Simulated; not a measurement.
# FeS2: field-gradient calculation

The run: field-gradient calculation of FeS2 (Pa-3, 12 atoms in the cell). Method and program: DFT PBE, scalar-relativistic, plane waves, PAW, no spin polarisation.

The structure derives from an entry of the Crystallography Open Database.

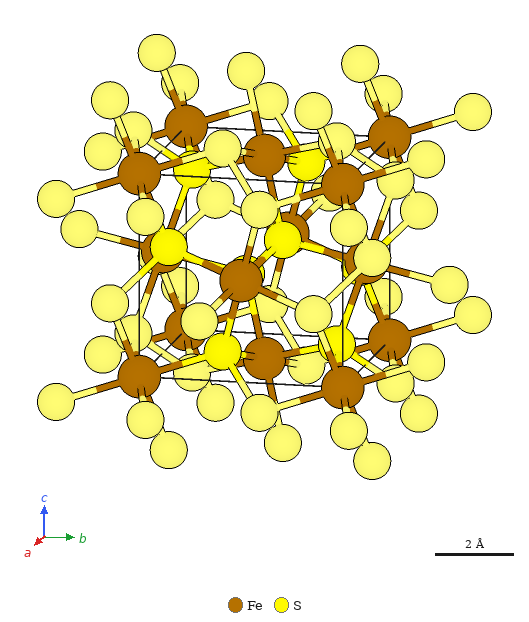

Figure 1. The structure (ball-and-stick view of the cell of the calculation, seen slightly off an axis; neighbours outside the cell are drawn fainter). Near neighbours in the crystal (not all of them lie inside the picture): Fe has 6 S at 2.25 Å; S has 3 Fe at 2.25 Å and 1 S at 2.20 Å.

Input
```yaml
crystal:
  lattice:
    - [5.4035067054, 0.0, 0.0]
    - [0.0, 5.4035067054, 0.0]
    - [0.0, 0.0, 5.4035067054]
  atoms:
    - { symbol: Fe, position: [0.0, 0.0, 0.0] }
    - { symbol: Fe, position: [0.5, 0.0, 0.5] }
    - { symbol: Fe, position: [0.5, 0.5, 0.0] }
    - { symbol: Fe, position: [0.0, 0.5, 0.5] }
    - { symbol: S, position: [0.3826462098, 0.3826462098, 0.3826462098] }
    - { symbol: S, position: [0.1173537902, 0.6173537902, 0.8826462098] }
    - { symbol: S, position: [0.8826462098, 0.1173537902, 0.6173537902] }
    - { symbol: S, position: [0.6173537902, 0.8826462098, 0.1173537902] }
    - { symbol: S, position: [0.6173537902, 0.6173537902, 0.6173537902] }
    - { symbol: S, position: [0.8826462098, 0.3826462098, 0.1173537902] }
    - { symbol: S, position: [0.1173537902, 0.8826462098, 0.3826462098] }
    - { symbol: S, position: [0.3826462098, 0.1173537902, 0.8826462098] }
basis:
  ecutwfc: 420
  ecutrho_ratio: 4
kpoints:
  mp_grid: { grid: [6, 6, 6] }
hamiltonian:
  xc: pbe
scf:
  occupations: { method: gaussian, width: 0.05 }
output:
  forces: true
  stress: true
  eigenvalues: true
  efg:
    contact_densities: true
    quadrupole_moments_barn: { S: -0.0694, Fe: 0.16 }
```

Machine: 2 threads of Arm Neoverse V2, 112 GiB of memory available, shared host.

Launched with:
```bash
dft run input.yaml --threads 2 --pin off --max-ram 5120MiB --backend cpu --events-out ev --progress --plain --runs-dir out
```

Output
```
Engine: dft, aarch64-unknown-linux-gnu
Pseudopotentials: kind: paw
Pseudopotential: Fe, paw, valence charge 16, recommended cutoff 420 eV (normal), Fe.paw
Pseudopotential: S, paw, valence charge 6, recommended cutoff 420 eV (normal), S.paw
Functional definition: PBE
  parameter kappa = 0.804
  parameter beta = 0.06672455060314922
  exchange = pbe_x(kappa = kappa, mu = beta*pi^2/3)
  correlation = pbe_c(beta = beta)
Crystal: 12 atoms, lattice volume = 157.771 Å³
Basis set: ecut = 420 eV, 3071 PW (Γ), exchange–correlation on 80×80×80 points (8 copies of the dense FFT grid, shifted against one another)
Bands: 68, of which v1, the nominal top of the filled ones, is band 56 counted from 1 (55 counted from 0)
Symmetry: 24 space group operations
Space group: Pa-3 (ITA 205), of the structure as read, at distance tolerance 5.4e-5 Å
k-points: 24 of 216
Non-local potential: Fe, projectors of the file, l = 0: 3, l = 1: 2, l = 2: 3, l = 3: 1
Non-local potential: S, projectors of the file, l = 0: 2, l = 1: 2, l = 2: 2
PAW form: soft (Blöchl's): semilocal exchange-correlation on the pseudo side does not see the compensation charge
PAW one-centre angular grid: Fe, 590 points (default); XC on 64 Gauss nodes
PAW one-centre angular grid: S, 110 points (default); XC on 64 Gauss nodes
Initial density: superposition of atomic densities (neutral atoms: chi_scale 0, normalization atom), corrected by the library's trained network
Initial wavefunctions: pseudopotential atomic-orbital guess
Functional: x = pbe(κ = 0.804, μ = 0.2195149727645171), c = pbe(β = 0.06672455060314922)
SCF iter   1: F=—  HF=-25144.719246 eV  |F-HF|=—  |Δ(HF+E_count)|=         —  Δρ=4.51e-3  dr2=1.01e-2  ethr=1.77e-3  ⟨swp⟩=7.3  Hψ=6429  notcnv=0
preconditioner: auto → Resta (q_TF=auto, 2.577 Å⁻¹)  ε∞=13.4  [insulator: Δε(μ)=0.416 eV  Ē_g=7.515 eV  σ=0.050 eV  W_gap=1.00  n_scr=32 (ndim 8)  ℏωp=26.4 eV  f_vac=0.000  D(μ)=0.00/eV (n_scr^D=0)  ε∞_Penn≈13.4]
SCF iter   2: F=—  HF=-25144.712753 eV  |F-HF|=—  |Δ(HF+E_count)|=   6.49e-3  Δρ=2.30e-3  dr2=2.65e-3  ethr=9.04e-6  ⟨swp⟩=2.0  Hψ=2847  notcnv=0  defer=1
SCF iter   3: F=—  HF=-25144.713436 eV  |F-HF|=—  |Δ(HF+E_count)|=   6.83e-4  Δρ=6.53e-4  dr2=4.66e-4  ethr=2.36e-6  ⟨swp⟩=2.0  Hψ=2315  notcnv=0
automatic band count: iteration 3 solves 66 bands in place of 68: the levels show a gap, and the empty bands left out lie too high to hold charge; the band table lists the bands solved (type scf.n_extra_bands for more)
SCF iter   4: F=—  HF=-25144.713466 eV  |F-HF|=—  |Δ(HF+E_count)|=   3.05e-5  Δρ=1.87e-4  dr2=4.84e-5  ethr=4.16e-7  ⟨swp⟩=2.1  Hψ=1842  notcnv=0
SCF iter   5: F=—  HF=-25144.713123 eV  |F-HF|=—  |Δ(HF+E_count)|=   3.43e-4  Δρ=6.17e-5  dr2=5.80e-6  ethr=4.32e-8  ⟨swp⟩=2.4  Hψ=2200  notcnv=0
SCF iter   6: F=—  HF=-25144.713124 eV  |F-HF|=—  |Δ(HF+E_count)|=   8.24e-7  Δρ=1.16e-5  dr2=1.41e-7  ethr=5.18e-9  ⟨swp⟩=2.1  Hψ=2112  notcnv=0
SCF iter   7: F=-25144.713124 eV  HF=-25144.713124 eV  |F-HF|=2.87e-9  |Δ(HF+E_count)|=   3.22e-8  Δρ=2.29e-6  dr2=4.99e-9  ethr=8.93e-11  ⟨swp⟩=7.0  Hψ=5779  notcnv=0
SCF 1 converged in 7 iterations: F = -25144.713124 eV  dr2 = 4.99e-9
  greatest PAW one-centre occupation: 1.000 electrons in one spin orbital (limit 2), on the Fe atom at site 3 (counted from 0), in its partial waves of l = 0
```

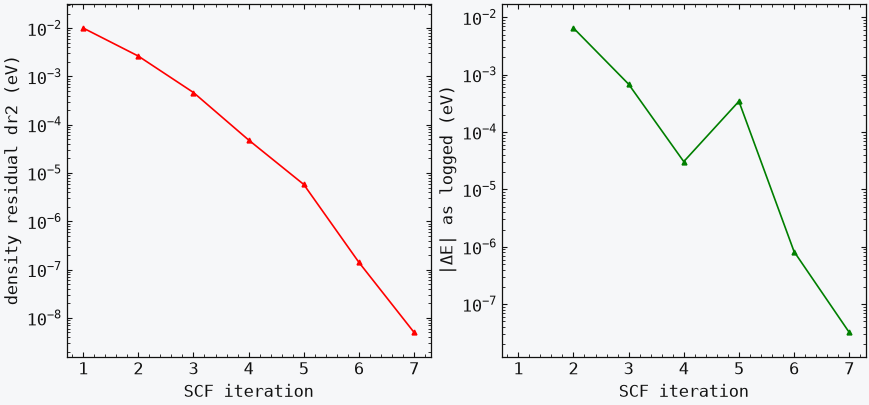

Figure 2. Convergence of the self-consistent field: density residual dr2 and size of the energy change against the SCF iteration. The residual falls at every step.

```
SCF converged after 7 iterations
Free energy (F): -25144.713124 eV
Harris-Foulkes:  -25144.713124 eV  (|F-HF|=2.87e-9)
Internal energy: -25144.713124 eV  (E = F + TS)
E sigma→0 (E₀):  -25144.713124 eV
Fermi energy:    13.032073 eV
--- Per-component energies (eV) ---
  E_band       = -915.309844
  E_kinetic    = 2292.862862
  E_local      = -11925.734482  (includes V_loc(G=0)·N_el)
  E_nonlocal   = 1082.018072
  E_hartree    = 5089.678850
  E_xc         = -1260.715935
  E_vxc        = -1324.541339  (∫ρ·V_xc dr)
  E_paw        = -10257.764779  (= ΣΔE_a)
  E_vpaw       = -1219.282194  (= ΣTr[D̂ρ^β])
  E_aug_tail   = 0.003242  (compensation charges beyond the density's cutoff)
  E_ewald      = -10165.060954
  E_smearing   = -0.000000  (= −TS)
  E_closure    = -0.000000  (closes the sum)
  Σ components = -25144.713124   (vs F -25144.713124, Δ=0.00e0)
--- Forces (eV/Å), atoms counted from 1 ---
  atom   1  Fe     0.00000000    -0.00000000     0.00000000
  atom   2  Fe     0.00000000    -0.00000000     0.00000000
  atom   3  Fe     0.00000000    -0.00000000    -0.00000000
  atom   4  Fe     0.00000000    -0.00000000    -0.00000000
  atom   5  S      0.00021169     0.00021169     0.00021169
  atom   6  S     -0.00021169    -0.00021169     0.00021169
  atom   7  S      0.00021169    -0.00021169    -0.00021169
  atom   8  S     -0.00021169     0.00021169    -0.00021169
  atom   9  S     -0.00021169    -0.00021169    -0.00021169
  atom  10  S      0.00021169     0.00021169    -0.00021169
  atom  11  S     -0.00021169     0.00021169     0.00021169
  atom  12  S      0.00021169    -0.00021169     0.00021169
  max |Σ_I F_I| component: 8.10e-18 eV/Å
--- Stress (GPa, compression-positive) ---
       -0.015089       0.000000       0.000000
        0.000000      -0.015089       0.000000
        0.000000       0.000000      -0.015089
  P = ⅓ Tr σ = -0.0151 GPa (-0.151 kbar)
--- PAW observables at the nuclei: V_zz in 10²¹ V/m², potentials from the cell's mean, atoms counted from 1 ---
  atom   1  Fe V_zz =    -3.990010   η = 0.0000   by run symmetry: allowed   C_q = -15.4365 MHz
            electrostatic potential = -3208.386253 V   contact ρ = 100571.860041 e/Å³
  atom   2  Fe V_zz =    -3.990010   η = 0.0000   by run symmetry: allowed   C_q = -15.4365 MHz
            electrostatic potential = -3208.386253 V   contact ρ = 100571.860041 e/Å³
  atom   3  Fe V_zz =    -3.990010   η = 0.0000   by run symmetry: allowed   C_q = -15.4365 MHz
            electrostatic potential = -3208.386253 V   contact ρ = 100571.860041 e/Å³
  atom   4  Fe V_zz =    -3.990010   η = 0.0000   by run symmetry: allowed   C_q = -15.4365 MHz
            electrostatic potential = -3208.386253 V   contact ρ = 100571.860041 e/Å³
  atom   5  S  V_zz =   +14.239105   η = 0.0000   by run symmetry: allowed   C_q = -23.8944 MHz
            electrostatic potential = -1637.454352 V   contact ρ = 19770.326819 e/Å³
  atom   6  S  V_zz =   +14.239105   η = 0.0000   by run symmetry: allowed   C_q = -23.8944 MHz
            electrostatic potential = -1637.454352 V   contact ρ = 19770.326819 e/Å³
  atom   7  S  V_zz =   +14.239105   η = 0.0000   by run symmetry: allowed   C_q = -23.8944 MHz
            electrostatic potential = -1637.454352 V   contact ρ = 19770.326819 e/Å³
  atom   8  S  V_zz =   +14.239105   η = 0.0000   by run symmetry: allowed   C_q = -23.8944 MHz
            electrostatic potential = -1637.454352 V   contact ρ = 19770.326819 e/Å³
  atom   9  S  V_zz =   +14.239105   η = 0.0000   by run symmetry: allowed   C_q = -23.8944 MHz
            electrostatic potential = -1637.454352 V   contact ρ = 19770.326819 e/Å³
  atom  10  S  V_zz =   +14.239105   η = 0.0000   by run symmetry: allowed   C_q = -23.8944 MHz
            electrostatic potential = -1637.454352 V   contact ρ = 19770.326819 e/Å³
  atom  11  S  V_zz =   +14.239105   η = 0.0000   by run symmetry: allowed   C_q = -23.8944 MHz
            electrostatic potential = -1637.454352 V   contact ρ = 19770.326819 e/Å³
  atom  12  S  V_zz =   +14.239105   η = 0.0000   by run symmetry: allowed   C_q = -23.8944 MHz
            electrostatic potential = -1637.454352 V   contact ρ = 19770.326819 e/Å³
--- Band table (eV; the first three rows and the last of 24) ---
  k-point 0: bands = ["-73.3976", "-73.3974", "-73.3974", "-73.3974", "-39.5900", "-39.5900", "-39.5900", "-39.5880", "-39.5880", "-39.5872", "-39.5872", "-39.5872", "-39.3075", "-39.3070", "-39.3070", "-39.3070", "-3.9724", "-1.7313", "-1.7313", "-1.7313", "0.4580", "0.4580", "0.4580", "1.9515", "6.2385", "6.2385", "6.2385", "7.0370", "7.0370", "7.0370", "7.8858", "7.8858", "7.9006", "7.9006", "7.9006", "8.3330", "9.0584", "9.0584", "9.0584", "9.3964", "9.3964", "10.4483", "10.4483", "10.4483", "11.7955", "11.7955", "11.7955", "12.3290", "12.3290", "12.4936", "12.4936", "12.4936", "12.5531", "12.5531", "12.5531", "12.7815", "13.2210", "14.3799", "14.3799", "14.3799", "15.8335", "15.8335", "15.8335", "16.1949", "16.1949", "16.1949"]
  k-point 1: bands = ["-73.3976", "-73.3974", "-73.3974", "-73.3974", "-39.5899", "-39.5899", "-39.5899", "-39.5882", "-39.5880", "-39.5874", "-39.5874", "-39.5873", "-39.3075", "-39.3070", "-39.3070", "-39.3070", "-3.8663", "-1.9709", "-1.7053", "-1.7026", "0.4944", "0.5085", "0.5445", "1.7765", "6.0308", "6.1350", "6.1885", "6.7204", "6.9499", "7.2753", "7.4370", "8.0530", "8.0789", "8.1272", "8.1795", "8.6625", "8.9587", "9.0967", "9.2338", "9.4369", "9.4404", "10.2565", "10.3078", "10.8768", "11.7683", "11.9591", "12.0157", "12.2153", "12.3488", "12.4056", "12.4758", "12.4761", "12.5032", "12.5646", "12.6078", "12.7993", "13.5424", "14.3221", "14.3799", "14.4329", "15.5939", "15.6551", "15.8072", "16.1776", "16.1821", "16.1857"]
  k-point 2: bands = ["-73.3975", "-73.3974", "-73.3974", "-73.3974", "-39.5896", "-39.5896", "-39.5895", "-39.5885", "-39.5878", "-39.5877", "-39.5877", "-39.5874", "-39.3074", "-39.3071", "-39.3070", "-39.3070", "-3.5578", "-2.5048", "-1.6498", "-1.6447", "0.5834", "0.6594", "0.6710", "1.3772", "5.8767", "5.8878", "5.8947", "6.5669", "6.6962", "7.0039", "7.9754", "8.0891", "8.1674", "8.2837", "8.4170", "9.0357", "9.1167", "9.1819", "9.5673", "9.6689", "9.9052", "10.0647", "10.1976", "10.8025", "11.8335", "12.0326", "12.1754", "12.2284", "12.3453", "12.3749", "12.3894", "12.4433", "12.5050", "12.6797", "12.7888", "12.8132", "14.1009", "14.2416", "14.4839", "14.6814", "15.1297", "15.4180", "15.4323", "15.7302", "15.8840", "16.0319"]
  k-point 23: bands = ["-73.3974", "-73.3974", "-73.3974", "-73.3974", "-39.5899", "-39.5899", "-39.5899", "-39.5899", "-39.5871", "-39.5871", "-39.5871", "-39.5871", "-39.3071", "-39.3071", "-39.3071", "-39.3071", "-2.1369", "-2.1369", "-2.1369", "-2.1369", "0.1424", "0.1424", "0.1424", "0.1424", "6.4235", "6.4235", "6.4235", "6.4235", "7.5950", "7.5950", "7.5950", "7.5950", "8.3933", "8.3933", "8.3933", "8.3933", "10.4638", "10.4638", "10.4638", "10.4638", "10.8419", "10.8419", "10.8419", "10.8419", "11.5768", "11.5768", "11.5768", "11.5768", "11.7896", "11.7896", "11.7896", "11.7896", "12.4671", "12.4671", "12.4671", "12.4671", "14.3160", "14.3160", "14.3160", "14.3160", "15.3886", "15.3886", "15.3886", "15.3886", "15.9684", "15.9684"]
```

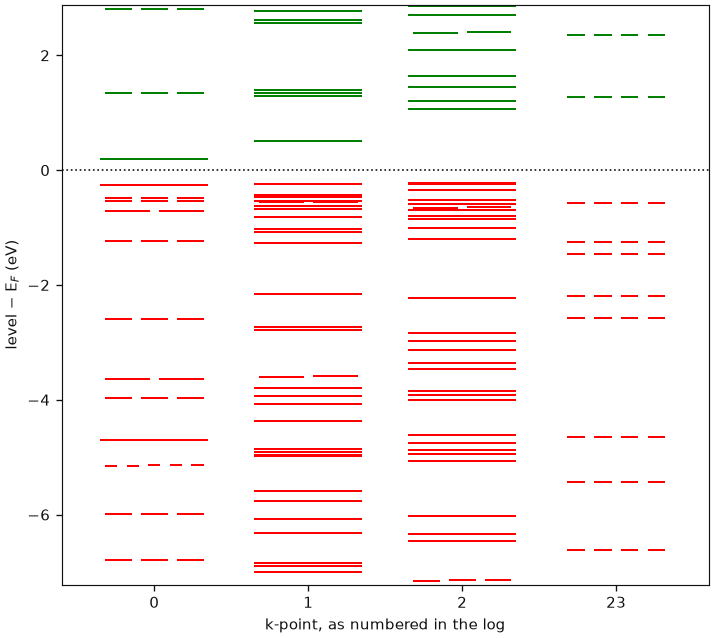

Figure 3. Kohn–Sham levels near the Fermi level (dotted) at the few k-points that the log prints; levels within 0.02 eV of each other stand side by side. Among these points the highest filled and lowest empty levels are 0.41 eV apart, which is the gap on the mesh.

Summary

| quantity | value |
| --- | --- |
| outcome | converged |
| space group (tolerance 0.01 Å) | Pa-3 (205) |
| electrons treated | 112 |
| free energy | −25144.7131 eV |
| Fermi energy | 13.032 eV |
| gap on the k-point mesh | 0.40 eV |
| pressure | −0.02 GPa |
| field gradient V_zz (10²¹ V/m²) | Fe −3.99, Fe −3.99, Fe −3.99, Fe −3.99, S 14.24, S 14.24, S 14.24, S 14.24 (the first 8 of 12 sites) |
| largest force (length of the vector) | under 0.001 eV/Å |
| wall time | 8.8 s (CPU time 17 s) |
| peak memory | 0.58 GiB |
